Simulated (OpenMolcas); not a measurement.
# A workflow on SnH2F (SMILES [F][SnH2]), part 3 of 3

OpenMolcas 26.06. The steps go on from the part before.

**6. An energy scan at MC-PDFT[tPBE](3,3)/ANO-RCC-VDZP (DKH2) (run 5)**

Contents of step5.input:

```
>>> COPY $CurrDir/step2.RasOrb $Project.RasOrb
>>> ForEach K in (1, 2, 3, 4, 5, 6, 7, 8, 9)

&GATEWAY
  COORD
  $CurrDir/point$K.xyz
  BASIS
  ANO-RCC-VDZP
  GROUP
  NoSym

&SEWARD

&RASSCF
  FILEORB
  $Project.RasOrb
  SPIN
  2
  NACTEL
  3 0 0
  INACTIVE
  29
  RAS2
  3
  ORBLISTING
  Nothing

&MCPDFT
  KSDFT
  T:PBE
>>> EndDo
```

Command:

```sh
$ export MOLCAS_MEM=1860
$ pymolcas step5.input > step5.log
```

Log:

```text
--- Start Module: gateway ---

                                              &GATEWAY

                       available to each process: 1.9 GB of memory, 1 thread

++    Symmetry information:
      ---------------------

                    Character Table for C1

                             E
                    a        1  x, y, xy, Rz, z, xz, Ry, yz, Rx, I
--

++    Basis set information:
      ----------------------

      Basis set label: F.ANO-RCC...3S2P1D.

      Electronic valence basis set:
      ------------------
      Associated Effective Charge   9.000000 au
      Associated Actual Charge      9.000000 au
      Nuclear Model: Point charge

      Shell  nPrim  nBasis  Cartesian Spherical Contaminant
         s      14       3        X
         p       9       2        X
         d       4       1                 X

      Basis set label: SN.ANO-RCC...6S5P3D1F.

      Electronic valence basis set:
      ------------------
      Associated Effective Charge  50.000000 au
      Associated Actual Charge     50.000000 au
      Nuclear Model: Point charge

      Shell  nPrim  nBasis  Cartesian Spherical Contaminant
         s      22       6        X
         p      19       5        X
         d      13       3                 X
         f       5       1                 X

      Basis set label: H.ANO-RCC...2S1P.

      Electronic valence basis set:
      ------------------
      Associated Effective Charge   1.000000 au
      Associated Actual Charge      1.000000 au
      Nuclear Model: Point charge

      Shell  nPrim  nBasis  Cartesian Spherical Contaminant
         s       8       2        X
         p       4       1        X
--

++    Molecular structure info:
      -------------------------

                    ************************************************
                    **** Cartesian Coordinates / bohr, angstrom ****
                    ************************************************

     Center  Label                x              y              z                     x              y              z
        1      F1              -2.635830      -0.368893       1.001589             -1.394821      -0.195210       0.530018
        2      SN2              0.053479      -0.457692      -0.884959              0.028300      -0.242200      -0.468300
        3      H3               2.237625      -1.992527       0.990405              1.184100      -1.054400       0.524100
        4      H4               0.747765       2.695127      -1.354367              0.395700       1.426200      -0.716700

                    ***************************************
                    *    InterNuclear Distances / bohr    *
                    ***************************************

               1 F1            2 SN2           3 H3            4 H4
    1 F1       0.000000
    2 SN2      3.286233        0.000000
    3 H3       5.136815        3.262392        0.000000
    4 H4       5.136873        3.262307        5.449013        0.000000

                    *******************************************
                    *    InterNuclear Distances / angstrom    *
                    *******************************************

               1 F1            2 SN2           3 H3            4 H4
    1 F1       0.000000
    2 SN2      1.739000        0.000000
    3 H3       2.718285        1.726384        0.000000
    4 H4       2.718316        1.726338        2.883494        0.000000
--

            Nuclear Potential Energy            171.27526290 au

--- Stop Module: gateway /rc=_RC_ALL_IS_WELL_ ---

--- Start Module: seward ---

                                              &SEWARD

                       available to each process: 1.9 GB of memory, 1 thread

               SEWARD will generate:
                  Multipole Moment integrals up to order  2
                  Kinetic Energy integrals
                  Nuclear Attraction integrals (point charge)
                  One-Electron Hamiltonian integrals
                  Velocity integrals
                  Relativistic Douglas-Kroll-Hess integrals:
                    - Parametrization         : EXP
                    - DKH order of Hamiltonian: 2
                    - DKH order of Properties : 0
                         - multipole moment operators
                         - electric potential operators
                         - contact operators
                  Orbital angular momentum around ( -0.2885  -0.4341  -0.6206 )
                  Velocity quadrupole around ( -0.2885  -0.4341  -0.6206 )
                  Atomic mean-field integrals
                  Two-Electron Repulsion integrals

                   Integrals are discarded if absolute value <: 1.00E-14
                   Integral cutoff threshold is set to       <: 1.00E-16

            Nuclear Potential Energy            171.27526290 au

      Basis set specifications :
      Symmetry species         a
      Basis functions           67

--- Stop Module: seward /rc=_RC_ALL_IS_WELL_ ---
--- Module seward spent 5 seconds ---

--- Start Module: rasscf ---

                                              &RASSCF

                       available to each process: 1.9 GB of memory, 1 thread

      Header of the ONEINT file:
      --------------------------

      OrdInt status: non-squared

[... 88 lines left out ...]
      Convergence after 17 iterations
[... 12 lines left out ...]
      conf/sym  111     Coeff  Weight
[... 14 lines left out ...]
      RASSCF energy for state  1                  -6273.15702705
[... 42 lines left out ...]
      Dipole Moment (debye):
[... 141 lines left out ...]
      Wave function energy weight                0.00
[... 224 lines left out ...]
      Nuclear repulsion energy =  157.40779916
[... 89 lines left out ...]
      printout of CI-coefficients larger than  0.05 for root  1
[... 9 lines left out ...]
      *                                                    Final results                                                     *
[... 19 lines left out ...]
::    RASSCF root number  1 Total energy:  -6273.18322890
[... 115 lines left out ...]
      Spin density orbitals for root   1 are written to the SPDORB.1 file
[... 117 lines left out ...]
      Total MCPDFT energy for state   1                                 -6275.83896529
[... 241 lines left out ...]
      Convergence after 17 iterations
[... 12 lines left out ...]
      conf/sym  111     Coeff  Weight
[... 14 lines left out ...]
      RASSCF energy for state  1                  -6273.17553423
[... 42 lines left out ...]
      Dipole Moment (debye):
[... 141 lines left out ...]
      Wave function energy weight                0.00
[... 224 lines left out ...]
      Nuclear repulsion energy =  132.34781843
[... 89 lines left out ...]
      printout of CI-coefficients larger than  0.05 for root  1
[... 10 lines left out ...]
      *                                                    Final results                                                     *
[... 19 lines left out ...]
::    RASSCF root number  1 Total energy:  -6273.14478334
[... 115 lines left out ...]
      Spin density orbitals for root   1 are written to the SPDORB.1 file
[... 117 lines left out ...]
      Total MCPDFT energy for state   1                                 -6275.80416387
[... 241 lines left out ...]
      Convergence after 35 iterations
[... 12 lines left out ...]
      conf/sym  111     Coeff  Weight
[... 16 lines left out ...]
      RASSCF energy for state  1                  -6273.10233031
[... 42 lines left out ...]
      Dipole Moment (debye):
[... 141 lines left out ...]
      Wave function energy weight                0.00
[... 224 lines left out ...]
      Nuclear repulsion energy =  105.70189512
[... 89 lines left out ...]
      printout of CI-coefficients larger than  0.05 for root  1
[... 9 lines left out ...]
      *                                                    Final results                                                     *
[... 19 lines left out ...]
::    RASSCF root number  1 Total energy:  -6273.07408317
[... 115 lines left out ...]
      Spin density orbitals for root   1 are written to the SPDORB.1 file
[... 117 lines left out ...]
      Total MCPDFT energy for state   1                                 -6275.69252306
[... 241 lines left out ...]
      Convergence after 29 iterations
[... 12 lines left out ...]
      conf/sym  111     Coeff  Weight
[... 14 lines left out ...]
      RASSCF energy for state  1                  -6273.07455790
[... 42 lines left out ...]
      Dipole Moment (debye):
[... 143 lines left out ...]
      Wave function energy weight                0.00
[... 224 lines left out ...]
      Nuclear repulsion energy =   83.99645531
[... 89 lines left out ...]
      printout of CI-coefficients larger than  0.05 for root  1
[... 9 lines left out ...]
      *                                                    Final results                                                     *
[... 19 lines left out ...]
::    RASSCF root number  1 Total energy:  -6273.07443422
[... 117 lines left out ...]
      Spin density orbitals for root   1 are written to the SPDORB.1 file
[... 117 lines left out ...]
      Total MCPDFT energy for state   1                                 -6275.68912177
[... 241 lines left out ...]
      Convergence after  9 iterations
[... 12 lines left out ...]
      conf/sym  111     Coeff  Weight
[... 14 lines left out ...]
      RASSCF energy for state  1                  -6273.07420513
[... 42 lines left out ...]
      Dipole Moment (debye):
[... 59 lines left out ...]
      NBO located      1.003 non-bonded electrons on atom SN2
      NBO located      0.998 non-bonded electrons on atom SN2
      NBO located      1.001 non-bonded electrons on atom SN2
      NBO located      0.999 non-bonded electrons on atom SN2
      NBO located      1.000 non-bonded electrons on atom SN2
      NBO located      1.000 non-bonded electrons on atom SN2
      NBO located      1.000 non-bonded electrons on atom SN2
      NBO located      1.000 non-bonded electrons on atom SN2
      NBO located      1.000 non-bonded electrons on atom SN2
      NBO located      1.000 non-bonded electrons on atom SN2
      NBO located      1.000 non-bonded electrons on atom SN2
      NBO located      1.000 non-bonded electrons on atom SN2
      NBO located      1.000 non-bonded electrons on atom SN2
      NBO located      1.000 non-bonded electrons on atom SN2
      NBO located      1.000 non-bonded electrons on atom SN2
      NBO located      1.000 non-bonded electrons on atom SN2
      NBO located      1.000 non-bonded electrons on atom SN2
      NBO located      1.000 non-bonded electrons on atom SN2
      NBO located      1.000 non-bonded electrons on atom SN2
      NBO located      1.000 non-bonded electrons on atom SN2
      NBO located      1.000 non-bonded electrons on atom SN2
      The remaining    1.959 electrons are to be considered as diffuse
--

--

      Average orbitals are written to the RASORB file
      Natural orbitals for root   1 are written to the RASORB.1 file
      Spin density orbitals for root   1 are written to the SPDORB.1 file

--- Stop Module: rasscf /rc=_RC_ALL_IS_WELL_ ---
--- Module rasscf spent 1 second ---

--- Start Module: mcpdft ---

                                              &MCPDFT

                       available to each process: 1.9 GB of memory, 1 thread

 ###############################################################################
 ###    WARNING: Deprecation warning: KSDF should be replaced                ###
 ###    with FUNC keyword                                                    ###
 ###############################################################################

++    Wave function specifications:
      -----------------------------

      Number of closed shell electrons          58
      Number of electrons in active shells       3
      Max number of holes in RAS1 space          0
      Max nr of electrons in RAS3 space          0
      Number of inactive orbitals               29
      Number of active orbitals                  3
      Number of secondary orbitals              35
      Spin quantum number                      0.5
      State symmetry                             1
      Number of CSFs                             8
      Number of RASSCF root(s) available         1
--

++    Orbital specifications:
      -----------------------

      Symmetry species                           1
                                                 a
      Frozen orbitals                            0
      Inactive orbitals                         29
      Active orbitals                            3
      RAS1 orbitals                              0
      RAS2 orbitals                              3
      RAS3 orbitals                              0
      Secondary orbitals                        35
      Deleted orbitals                           0
      Number of basis functions                 67
--

++    MCPDFT specifications:
      ----------------------

      Cholesky decomposition                     Off
      Type of calculation                        MC-PDFT
      On-Top Functional                          T:PBE
      Exchange scaling factor                    1.00
      Correlation scaling factor                 1.00
      Wave function energy weight                0.00
--

      Numerical integration parameters
      --------------------------------
      Radial quadrature type:                         MHL
      Size of radial grid:                            75
      Lebedev angular grid:                           29
      Angular grid pruned with the crowding factor:  3.00E+00
                                 and fading factor:  6.00E+00
      Screening threshold for integral computation:   1.00E-11
      Radial quadrature accuracy:                     1.00E-25
      Maximum batch size:                             128
      AO values are stored on disk

++    DFT functional specifications:
      ------------------------------
      Using Libxc version: 6.2.2
      Please cite the following reference:
      S. Lehtola, C. Steigemann, M. J.T. Oliveira, and M. A.L. Marques.,  SoftwareX 7, 1–5 (2018) doi:10.1016/j.softx.2017.11.002

      * Perdew, Burke & Ernzerhof
        - J. P. Perdew, K. Burke, and M. Ernzerhof.,  Phys. Rev. Lett. 77, 3865 (1996) doi:10.1103/PhysRevLett.77.3865
        - J. P. Perdew, K. Burke, and M. Ernzerhof.,  Phys. Rev. Lett. 78, 1396 (1997) doi:10.1103/PhysRevLett.78.1396
      * Perdew, Burke & Ernzerhof
        - J. P. Perdew, K. Burke, and M. Ernzerhof.,  Phys. Rev. Lett. 77, 3865 (1996) doi:10.1103/PhysRevLett.77.3865
        - J. P. Perdew, K. Burke, and M. Ernzerhof.,  Phys. Rev. Lett. 78, 1396 (1997) doi:10.1103/PhysRevLett.78.1396
--
   File JOBOLD not found -- use JOBIPH.
      The MO-coefficients are taken from the file:
      JOBIPH
 Reference MC-SCF energies taken from JOBIPH

++    MC-PDFT RESULTS, STATE 0001
      ---------------------------

      MCSCF reference energy                                            -6273.07420513

      Integrated total density:                                                 61.000
      Integrated alpha density before functional transformation:                31.000
      Integrated  beta density before functional transformation:                30.000
      Integrated alpha density  after functional transformation:                31.428
      Integrated  beta density  after functional transformation:                29.572
      Integrated alpha tau     before functional transformation:                 0.000
      Integrated  beta tau     before functional transformation:                 0.000
      Integrated alpha tau      after functional transformation:                 0.000
      Integrated  beta tau      after functional transformation:                 0.000
      NOTE:
      Densities after transformation are intermediate quantities
      and should not be interpreted as real spin densities

      Exchange energy scaling factor                                          1.000000
      Correlation energy scaling factor                                       1.000000

      Integrated alpha exchange energy                                      -87.795252
      Integrated beta  exchange energy                                      -86.622835
      Integrated  correlation   energy                                       -2.994309

      Nuclear Repulsion energy                                             73.41294025
      CASSCF contribution energy                                        -6098.27648956
      On-top energy                                                      -177.41239500

      Total MCPDFT energy for state   1                                 -6275.68888456
--

::    MCPDFT root number  1 Total energy:  -6275.68888456

--- Stop Module: mcpdft /rc=_RC_ALL_IS_WELL_ ---

>>> END FOREACH

.##################.
.# Happy landing! #.
.##################.

    Timing: Wall=85.52 User=74.65 System=10.74
```

Wall time 86 s (1 thread of Arm Neoverse V2, shared host); peak memory 0.45 GiB.

The scan, from its lowest point:

```
Sn2–F1 (Å)  energy (kJ/mol)
     1.739             69.7
     1.932              0.0
     2.125             17.2
     2.415             91.4
     2.801            195.3
     3.284            384.5
     3.864            391.8
     4.636            393.4
     5.795            394.0
```

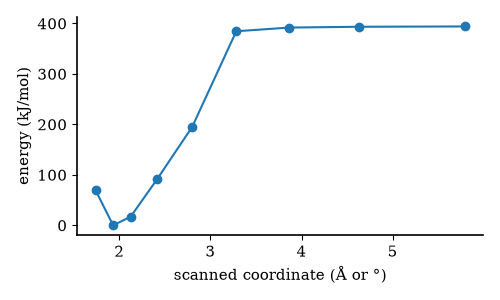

Energy along the scan.

**7. Summary of results**

This closing draws on all 3 parts.

| quantity | value |
| --- | --- |
| run 1, ROHF/ANO-RCC-MB: total energy | -6273.04333 Eh |
| run 1, ROHF/ANO-RCC-MB: dipole moment | 2.95 D |
| run 2, CASSCF(3,3)/ANO-RCC-VDZP: total energy | -6273.18322 Eh |
| run 2, CASSCF(3,3)/ANO-RCC-VDZP: dipole moment (CASSCF density) | 3.43 D |
| run 3, CASPT2(3,3)/ANO-RCC-VDZP: lowest energy of the scan | -6273.76305 Eh |
| run 4, SC-NEVPT2(3,3)/ANO-RCC-VDZP: lowest energy of the scan | -6273.76368 Eh |
| run 5, MC-PDFT[tPBE](3,3)/ANO-RCC-VDZP: lowest energy of the scan | -6275.83897 Eh |

**Reading.** Mulliken charges (run 2, CASSCF(3,3)/ANO-RCC-VDZP) run from -0.65 on F1 to +1.02 on Sn2; they depend strongly on the basis. The run (run 3, CASPT2(3,3)/ANO-RCC-VDZP) may have ended on a state above the lowest. The run (run 4, SC-NEVPT2(3,3)/ANO-RCC-VDZP) may have ended on a state above the lowest. The run (run 5, MC-PDFT[tPBE](3,3)/ANO-RCC-VDZP) may have ended on a state above the lowest.
